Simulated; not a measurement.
## Geometry relaxation, with input and output: GeH$_{4}$

System: GeH$_{4}$.
Method: RKS PBE0-D4/def2-TZVP.

Figures and captions count atoms from 1; the log counts them from 0 in places.

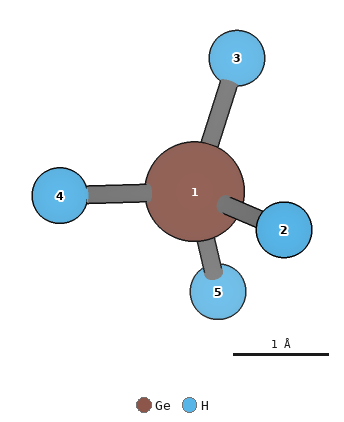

The structure as given in the input (ball-and-stick view, seen at a tilt; atoms are numbered from 1 in the order of the input). Sticks mark near contacts. Bond lengths as drawn: Ge–H 1.53 to 1.57 Å.

### Input
```yaml
crystal:
  periodic: [false, false, false]
  atoms:
    - {symbol: Ge, position_ang: [0.092156, 0.250136, 0.430846]}
    - {symbol: H, position_ang: [0.378720, 1.027023, 1.768919]}
    - {symbol: H, position_ang: [1.446235, 0.145439, -0.272136]}
    - {symbol: H, position_ang: [-0.918481, 1.111888, -0.327247]}
    - {symbol: H, position_ang: [-0.471321, -1.103988, 0.863906]}
basis:
  gaussian: {orbitals: def2-TZVP}
hamiltonian: {xc: pbe0, dispersion: d4}
relax: {f_tol: 0.005, max_steps: 200}
```

Machine: 4 threads of Arm Neoverse V2, 23 GiB of memory available, shared host.

Command:
```bash
dft run in.yaml --threads 4 --pin off --events-out ev --progress --plain --max-ram 9574MiB
```

### The program's output
```
Functional definition: PBE0
  name "PBE0"
  cite "Adamo & Barone, J. Chem. Phys. 110, 6158 (1999) doi:10.1063/1.478522"
  cite "Perdew, Burke & Ernzerhof, Phys. Rev. Lett. 77, 3865 (1996) doi:10.1103/PhysRevLett.77.3865"
  parent pbe
  parameter a = 0.25
  parameter kappa = 0.804
  parameter beta = 0.06672455060314922
  exchange = (1 - a)*pbe_x(kappa = kappa, mu = beta*pi^2/3) + a*exact_x
  correlation = pbe_c(beta = beta)
577 factors; their error is unknown
mean field evaluation 1: about -56575.1140 eV, gradient 1.6e1 eV
mean field evaluation 2: about -56575.2516 eV, gradient 1.4e1 eV
mean field evaluation 4: about -56575.3698 eV, gradient 3.0e-1 eV
mean field evaluation 8: about -56575.6410 eV, gradient 7.1e-4 eV
mean field -56575.64098353 eV, -2079.1164577980 hartree, gradient 1.1e-5 eV, S^2 0.000000; 0 other end points of the search recorded, 0 dependent functions left out
the calculation of the forces begins
reference -56575.64100828 eV, -2079.1164587075 hartree; 18, 18 occupied and 54, 54 virtual orbitals, 577 factors
relax step   1: F+E_penalty+E_count = -56575.67625150 eV  Δ(F+E_penalty+E_count) = +0.000e0 eV  max|allowed force component| = 1.060e0 eV/Å  Δτ_max = 0.0000 Å  (20 SCF iters, accepted)
these checks for a lower state are left out or cut short: starts, cluster_reference, orbital_swaps, neighbouring_geometries, increment
577 factors; their error is unknown
mean field evaluation 16: about -56575.6880 eV, gradient 3.3e-5 eV
mean field -56575.68804892 eV, -2079.1181874190 hartree, gradient 5.5e-5 eV, S^2 0.000000; 0 other end points of the search recorded, 0 dependent functions left out
the calculation of the forces begins
reference -56575.68807382 eV, -2079.1181883343 hartree; 18, 18 occupied and 54, 54 virtual orbitals, 577 factors
relax step   2: F+E_penalty+E_count = -56575.72330279 eV  Δ(F+E_penalty+E_count) = -4.705e-2 eV  max|allowed force component| = 1.625e-1 eV/Å  Δτ_max = 0.0908 Å  (21 SCF iters, accepted)
these checks for a lower state are left out or cut short: starts, cluster_reference, orbital_swaps, neighbouring_geometries, increment
577 factors; their error is unknown
mean field -56575.69006411 eV, -2079.1182614760 hartree, gradient 4.1e-5 eV, S^2 0.000000; 0 other end points of the search recorded, 0 dependent functions left out
the calculation of the forces begins
reference -56575.69008892 eV, -2079.1182623879 hartree; 18, 18 occupied and 54, 54 virtual orbitals, 577 factors
relax step   3: F+E_penalty+E_count = -56575.72532308 eV  Δ(F+E_penalty+E_count) = -2.020e-3 eV  max|allowed force component| = 1.599e-1 eV/Å  Δτ_max = 0.0255 Å  (22 SCF iters, accepted)
these checks for a lower state are left out or cut short: starts, cluster_reference, orbital_swaps, neighbouring_geometries, increment
577 factors; their error is unknown
mean field -56575.69352404 eV, -2079.1183886262 hartree, gradient 4.1e-5 eV, S^2 0.000000; 0 other end points of the search recorded, 0 dependent functions left out
the calculation of the forces begins
reference -56575.69354889 eV, -2079.1183895392 hartree; 18, 18 occupied and 54, 54 virtual orbitals, 577 factors
relax step   4: F+E_penalty+E_count = -56575.72877941 eV  Δ(F+E_penalty+E_count) = -3.456e-3 eV  max|allowed force component| = 1.075e-2 eV/Å  Δτ_max = 0.0143 Å  (22 SCF iters, accepted)
these checks for a lower state are left out or cut short: starts, cluster_reference, orbital_swaps, neighbouring_geometries, increment
577 factors; their error is unknown
mean field -56575.69352828 eV, -2079.1183887820 hartree, gradient 1.7e-5 eV, S^2 0.000000; 0 other end points of the search recorded, 0 dependent functions left out
the calculation of the forces begins
reference -56575.69355313 eV, -2079.1183896950 hartree; 18, 18 occupied and 54, 54 virtual orbitals, 577 factors
relax step   5: F+E_penalty+E_count = -56575.72878365 eV  Δ(F+E_penalty+E_count) = -4.230e-6 eV  max|allowed force component| = 3.178e-5 eV/Å  Δτ_max = 0.0005 Å  (16 SCF iters, accepted)
577 factors; their error is unknown
mean field evaluation 32: about -56575.4221 eV, gradient 1.0e-1 eV
```

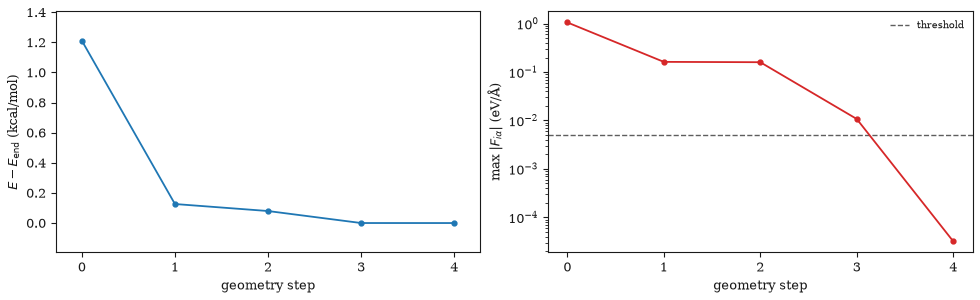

Progress of the relaxation, step by step (the first geometry is step 0 here and step 1 in the log).

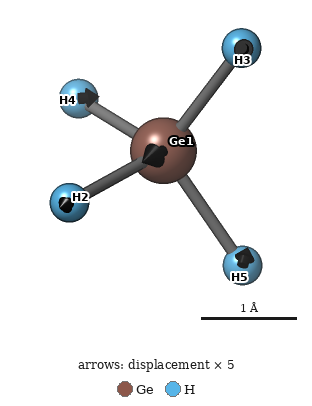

The starting structure with the displacements as black arrows, magnified 5 times (ball-and-stick view, seen at a tilt). The two geometries are laid on each other by the best rigid fit. After 4 geometry steps the energy has fallen by 1.21 kcal/mol. Largest force component: 1.1 eV/Å at the start, under 0.0001 eV/Å at the end. The atom that moves furthest after the best rigid fit is Ge1 (0.073 Å). By element the largest moves are Ge 0.073 Å, H 0.046 Å. Among the contacts that change: Ge1–H2 1.574 → 1.534 Å, Ge1–H3 1.529 → 1.534 Å. Among the angles that change: H2–Ge1–H3 105.3° → 109.5°, H3–Ge1–H4 113.3° → 109.5°. (Atoms are counted from 1 in the order of the input.)

```
mean field -56575.69352828 eV, -2079.1183887820 hartree, gradient 1.7e-5 eV, S^2 0.000000; 1 other end points of the search recorded, 0 dependent functions left out
the calculation of the forces begins
reference -56575.69355313 eV, -2079.1183896950 hartree; 18, 18 occupied and 54, 54 virtual orbitals, 577 factors
Total energy: -56575.72880849 eV, -2079.1196853057 hartree
Atom 0 at     0.105461     0.286098     0.492855 Å, force     0.000005     0.000012     0.000021 eV/Å
Atom 1 at     0.384779     1.043725     1.797542 Å, force     0.000006     0.000020     0.000032 eV/Å
Atom 2 at     1.412081     0.126045    -0.295409 Å, force    -0.000021    -0.000013    -0.000013 eV/Å
Atom 3 at    -0.906723     1.073784    -0.349327 Å, force     0.000007    -0.000022    -0.000012 eV/Å
Atom 4 at    -0.468289    -1.099153     0.818627 Å, force     0.000003     0.000003    -0.000028 eV/Å
Dipole moment:    -0.000001    -0.000002    -0.000003 e Å
```

### Trajectory as extended XYZ (Å, eV, eV/Å), 5 frames, from step=1 to step=5
```
5
Properties=species:S:1:pos:R:3:forces:R:3 step=1 energy=-56575.67625
Ge    0.0922    0.2501    0.4308    0.2271   0.6151   1.0600
H     0.3787    1.0270    1.7689   -0.0905  -0.2441  -0.4211
H     1.4462    0.1454   -0.2721   -0.0640  -0.1249  -0.2085
H    -0.9185    1.1119   -0.3272   -0.0333  -0.1374  -0.2073
H    -0.4713   -1.1040    0.8639   -0.0393  -0.1087  -0.2231
5
Properties=species:S:1:pos:R:3:forces:R:3 step=2 energy=-56575.72330
Ge    0.1087    0.2949    0.5081   -0.0198  -0.0543  -0.0933
H     0.3897    1.0571    1.8205   -0.0346  -0.0945  -0.1625
H     1.4021    0.1181   -0.3064   -0.0095   0.0478   0.0924
H    -0.9047    1.0610   -0.3599    0.0362   0.0291   0.0930
H    -0.4685   -1.1007    0.8019    0.0278   0.0720   0.0703
5
Properties=species:S:1:pos:R:3:forces:R:3 step=3 energy=-56575.72532
Ge    0.1070    0.2902    0.4999   -0.0075  -0.0205  -0.0353
H     0.3851    1.0445    1.7988    0.0186   0.0502   0.0865
H     1.3983    0.1236   -0.2948    0.1599   0.0009  -0.0583
H    -0.8986    1.0623   -0.3482   -0.1112   0.1118  -0.0648
H    -0.4643   -1.0900    0.8087   -0.0598  -0.1423   0.0718
5
Properties=species:S:1:pos:R:3:forces:R:3 step=4 energy=-56575.72878
Ge    0.1055    0.2862    0.4930   -0.0023  -0.0062  -0.0107
H     0.3847    1.0435    1.7971    0.0020   0.0053   0.0091
H     1.4123    0.1261   -0.2954   -0.0029   0.0001   0.0013
H    -0.9068    1.0740   -0.3493    0.0021  -0.0019   0.0014
H    -0.4683   -1.0992    0.8188    0.0011   0.0027  -0.0011
5
Properties=species:S:1:pos:R:3:forces:R:3 step=5 energy=-56575.72878
Ge    0.1055    0.2861    0.4929    0.0000   0.0000   0.0000
H     0.3848    1.0437    1.7975    0.0000   0.0000   0.0000
H     1.4121    0.1260   -0.2954    0.0000   0.0000   0.0000
H    -0.9067    1.0738   -0.3493    0.0000   0.0000   0.0000
H    -0.4683   -1.0992    0.8186    0.0000   0.0000   0.0000
```

### Results in brief

```csv
quantity,value
outcome,converged
total energy,−56575.7288 eV
mean-field energy,−56575.6936 eV
dispersion energy,−0.0353 eV
SCF solution under orbital rotations,stable
largest force (length of the vector) at the end,under 0.001 eV/Å
dipole moment,0.00 D
wall time,2 s (CPU time 6.4 s)
peak memory,0.4 GiB
```
